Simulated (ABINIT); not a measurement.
# CsBH4 (F-43m): G0W0 with ABINIT, start to end, part 3 of 3

Wanted: ground state, empty states, screening and self-energy for CsBH4 (F-43m).

ABINIT 10.8.3; PBEsol and many-body steps on it, plane waves. Known limits of the many-body steps: not at the basis limit; screening head approximate; coarse k mesh.

So far. Step 4 (Empty states on the mesh, 2×2×2 mesh, 122 bands): On this mesh the gap is 5.518 eV. Step 5 (Screening, 2×2×2 mesh, 112 bands, screening to 98 eV): Local fields lower ε∞ by 13 %. On a Γ-centred mesh this coarse the value itself is usually too large, while a short band sum pulls it down.

## (6) Self-energy, 2×2×2 mesh, 112 bands, screening to 98 eV

The self-energy is evaluated for the states that the input lists, and the levels follow from it, in one-shot runs by the linearised quasiparticle equation.

This step: G0W0 on PBEsol with spin-orbit coupling, plane waves, norm-conserving pseudopotentials.

File run.abi:

```
acell 3*1.0 Angstrom
rprim 
  0.000000000000 3.665985860000 3.665985860000
  3.665985860000 0.000000000000 3.665985860000
  3.665985860000 3.665985860000 0.000000000000
ntypat 3
znucl 55 5 1
natom 6
typat 1 2 3 3 3 3
xred 
  0.000000000000 0.000000000000 0.000000000000
  0.500000000000 0.500000000000 0.500000000000
  0.596621622500 0.596621622500 0.596621622500
  0.210135132500 0.596621622500 0.596621622500
  0.596621622500 0.596621622500 0.210135132500
  0.596621622500 0.210135132500 0.596621622500
pp_dirpath "pseudos"
pseudos "Cs.upf, B.upf, H.upf"
ecut 34
nspinor 2
ngkpt 2 2 2
nshiftk 1
shiftk 0 0 0
kptopt 1
chksymbreak 0
istwfk *1
occopt 1
irdwfk 1
optdriver 4
nband 112
gwcalctyp 0
ecutsigx 34
symsigma 0
nkptgw 2
kptgw 
  0.5000000000 0.5000000000 0.0000000000
  0.0000000000 0.0000000000 0.0000000000
bdgw 
  13 20
  13 22
ecuteps 3.6
irdscr 1
ppmodel 1
indata_prefix "in"
outdata_prefix "out"
tmpdata_prefix "tmp"
```

On the command line:

```console
OMP_NUM_THREADS=1 mpirun -n 4 abinit run.abi > log
```

Numbers of over 12 decimals in the logs are rounded to 6 here.

The log of the run:

```text
.Version 10.8.3 of ABINIT. v10.8.2 released Aug 2026.

 Symmetries : space group F-4 3 m (#216); Bravais cF (face-center cubic)
[... echo of the input left out ...]
== DATASET  1 ==================================================================
-   mpi_nproc: 4, omp_nthreads: 1 (-1 if OMP is not activated)

--- !DatasetInfo
iteration_state: {dtset: 1, }
dimensions: {natom: 6, nkpt: 3, mband: 112, nsppol: 1, nspinor: 2, nspden: 1, mpw: 6346, }
cutoff_energies: {ecut:  34.0, pawecutdg:  -1.0, }
electrons: {nelect:   1.60000000E+01, charge:   0.00000000E+00, occopt:   1.00000000E+00, tsmear:   1.00000000E-02, }

 SIGMA: Calculation of the GW corrections

 Based on a program developped by R.W. Godby, V. Olevano, G. Onida, and L. Reining.
 Incorporated in ABINIT by V. Olevano, G.-M. Rignanese, and M. Torrent.
.Using double precision arithmetic ; gwpc =  8

[... cell and pseudopotentials left out ...]
--------------------------------------------------------------------------------

 ==== K-mesh for the wavefunctions ====
 Number of points in the irreducible wedge :     3
[... list of points left out ...]
 Together with 24 symmetry operations and time-reversal symmetry
 yields     8 points in the full Brillouin Zone.

 ==== Q-mesh for screening function ====
 Number of points in the irreducible wedge :     3
[... list of points left out ...]
 Together with 24 symmetry operations and time-reversal symmetry
 yields     8 points in the full Brillouin Zone.

 vcoul_init : cutoff-mode = AUXILIARY_FUNCTION
 q-points for optical limit:   1
     1)      0.000010    0.000020    0.000030
 setmesh: FFT mesh size selected  =    54x   54x   54
          total number of points  =       157464

 Number of electrons calculated from density =   16.0000; Expected =   16.0000
 average of density, n =  0.024061
 r_s =    2.1488
 omega_plasma =   14.9629 [eV]

 === KS Band Gaps ===
  >>>> For spin  1
   Minimum direct gap =   5.5181 [eV], located at k-point      :   0.5000  0.5000  0.0000
   Fundamental gap    =   5.5181 [eV], Top of valence bands at :   0.5000  0.5000  0.0000
                                       Bottom of conduction at :   0.5000  0.5000  0.0000
 SIGMA fundamental parameters:
 PLASMON POLE MODEL  1
 number of plane-waves for SigmaX                 6231
 number of plane-waves for SigmaC and W            229
 number of plane-waves for wavefunctions          6231
 number of bands                                   112
 number of independent spin polarizations            1
 number of spinorial components                      2
 number of k-points in IBZ                           3
 number of q-points in IBZ                           3
 number of symmetry operations                      24
 number of k-points in BZ                            8
 number of q-points in BZ                            8
 number of frequencies for dSigma/dE                 9
 frequency step for dSigma/dE [eV]                0.25
 number of omega for Sigma on real axis              0
 max omega for Sigma on real axis  [eV]           0.00
 zcut for avoiding poles [eV]                     0.10

 EPSILON^-1 parameters (SCR file):
 dimension of the eps^-1 matrix on file            229
 dimension of the eps^-1 matrix used               229
 number of plane-waves for wavefunctions          6231
 number of bands                                   112
 number of q-points in IBZ                           3
 number of frequencies                               2
 number of real frequencies                          1
 number of imag frequencies                          1

 matrix elements of self-energy operator (all in [eV])

 Perturbative Calculation

--- !SelfEnergy_ee
iteration_state: {dtset: 1, }
kpoint     : [   0.500,    0.500,    0.000, ]
spin       : 1
KS_gap     :    5.518
QP_gap     :    8.013
Delta_QP_KS:    2.495
data: !SigmaeeData |
     Band     E0 <VxcDFT>   SigX SigC(E0)      Z dSigC/dE  Sig(E)    E-E0       E
       13  -1.799 -12.160 -15.934   2.257   0.815  -0.227 -13.396  -1.236  -3.035
       14  -1.799 -12.160 -15.934   2.257   0.815  -0.227 -13.396  -1.236  -3.035
       15  -1.748 -12.221 -15.976   2.251   0.815  -0.227 -13.447  -1.226  -2.974
       16  -1.748 -12.221 -15.976   2.251   0.815  -0.227 -13.447  -1.226  -2.974
       17   3.770  -6.581  -2.825  -2.300   0.872  -0.147  -5.312   1.269   5.039
       18   3.770  -6.581  -2.825  -2.300   0.872  -0.147  -5.312   1.269   5.039
       19   6.349  -7.546  -3.102  -2.594   0.864  -0.158  -5.948   1.598   7.947
       20   6.349  -7.546  -3.102  -2.594   0.864  -0.158  -5.948   1.598   7.947

--- !SelfEnergy_ee
iteration_state: {dtset: 1, }
kpoint     : [   0.000,    0.000,    0.000, ]
spin       : 1
KS_gap     :    5.960
QP_gap     :    8.528
Delta_QP_KS:    2.567
data: !SigmaeeData |
     Band     E0 <VxcDFT>   SigX SigC(E0)      Z dSigC/dE  Sig(E)    E-E0       E
       13  -1.801 -12.111 -15.951   2.303   0.813  -0.230 -13.361  -1.250  -3.051
       14  -1.801 -12.111 -15.952   2.303   0.813  -0.230 -13.362  -1.250  -3.052
[...]
18   4.159  -7.022  -3.066  -2.432   0.865  -0.157  -5.704   1.318   5.477
       19   5.095  -7.402  -3.205  -2.398   0.867  -0.153  -5.842   1.560   6.654
       20   5.095  -7.402  -3.205  -2.398   0.867  -0.153  -5.842   1.560   6.654
       21   5.095  -7.402  -3.204  -2.398   0.867  -0.153  -5.842   1.560   6.655
       22   5.095  -7.402  -3.204  -2.399   0.867  -0.153  -5.842   1.560   6.655

== END DATASET(S) ==============================================================
================================================================================

 -outvars: echo values of variables after computation  --------
           etotal      0.0000000000E+00
            nband         112
             nkpt           3
          spgroup         216
 [... the other variables as echoed above ...]

 Calculation completed.
```

Run time: 28 s. Hardware: 4 MPI ranks of Arm Neoverse V2, shared host; peak memory 1.3 GiB; 1.8 min of CPU time.

This step gave:

```yaml
g0w0_gap_on_the_points_computed: 8.013 eV
starting_gap_on_the_mesh: 5.518 eV
k_of_the_valence_top: 0.5, 0.5, 0
k_of_the_conduction_bottom: 0.5, 0.5, 0
z_at_the_valence_top: 0.815
z_at_the_conduction_bottom: 0.872
least_direct_g0w0_gap_on_the_computed_points: 8.013 eV
```

The gap on the mesh goes from 5.52 eV to 8.01 eV, a correction of +2.49 eV.

Limits: finite bands, cutoff and mesh; screening head approximate; coarse k mesh. v1 is the top filled band, c1 the lowest empty one. The levels before and after the correction (eV, zero at the valence-band top of each column):

```csv
,conduction bottom,valence top
Kohn-Sham,5.52,0.00
G0W0,8.01,0.00
```

```csv
,level,energy (eV)
Kohn-Sham,(0.5 0.5 0) v4-v3,-0.051
Kohn-Sham,(0.5 0.5 0) v2-v1,0.000
Kohn-Sham,(0.5 0.5 0) c1-c2,5.518
Kohn-Sham,(0.5 0.5 0) c3-c4,8.097
G0W0,(0.5 0.5 0) v4-v3,-0.061
G0W0,(0.5 0.5 0) v2-v1,0.000
G0W0,(0.5 0.5 0) c1-c2,8.013
G0W0,(0.5 0.5 0) c3-c4,10.921
```

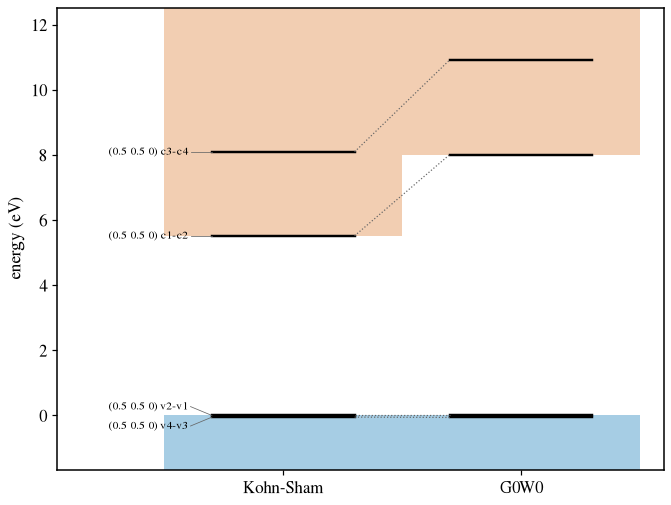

Levels before and after the correction. Shaded: valence and conduction bands.

## (7) Where the time went

Times are wall times on 4 MPI ranks of Arm Neoverse V2, shared host, good to a factor of about two.

```csv
step,time,share,memory (GiB)
ground state,62 s,18 %,0.51
bands along the symmetry lines,1.8 min,33 %,0.5
empty states on the mesh,2.1 min,37 %,0.46
screening,10 s,3 %,1.1
self-energy,28 s,8 %,1.3
```

## (8) Outcome

| Quantity | Value |
| --- | --- |
| PBEsol gap | 5.51 eV, indirect (only 8 meV under the direct gap) |
| G0W0 gap on the mesh | 8.01 eV |
| GW settings | 2×2×2 mesh, 112 bands, screening to 98 eV, Godby-Needs plasmon pole |
| known limits | not at the basis limit; screening head approximate; coarse k mesh |

**Reading.** G0W0 moves the gap on the mesh from 5.52 eV to 8.01 eV (+2.49 eV), with Z of 0.81 and 0.87 at the edges. Local fields lower the RPA ε∞ on this mesh from 2.62 to 2.27; a Γ-centred mesh this coarse tends to raise both, most where the direct gap is narrow, while a short band sum lowers them. Only 2 of the mesh's irreducible points were corrected, so a valley elsewhere could overtake. Bands and cutoff are finite, so the gap is not at the basis limit. The miss can reach some tenths of an eV and take either sign; the mesh is an error of its own. In the G0W0 run levels were corrected at 2 k points alone, so a gap called «on the mesh» is the least over those, and an edge elsewhere would be missed. The 2×2×2 mesh is coarse for this cell, which bears on the long-range parts of exchange and screening. The long-wavelength limit of the screening leaves out the non-local commutator, which shifts ε∞.

[Paths, hosts, dates, memory and timing lines, banners, echoed tables and standing remarks are left out of the program output.]

[Logs are printed without paths, hosts, clocks, repeated set-up lines and the standing remarks that a program may print on its own settings, such as how far it seeks lower states.]

[Runs of the session that timed out or met a known fault of the program may be left out.]

[Hosts, paths, dates, database ids (printed as entryN), source tags and the programs' standing remarks are cut or masked in the printed files.]

[G0W0 gaps are taken among the corrected bands and points alone; a level outside them can change the order at an edge.]

[Where the unnamed code stands beside ABINIT at settings called matched, ABINIT's density can come from a denser mesh and the files from another edition; pairs whose starting gaps differed by over 0.03 eV were left out, so agreement reads better than it is.]
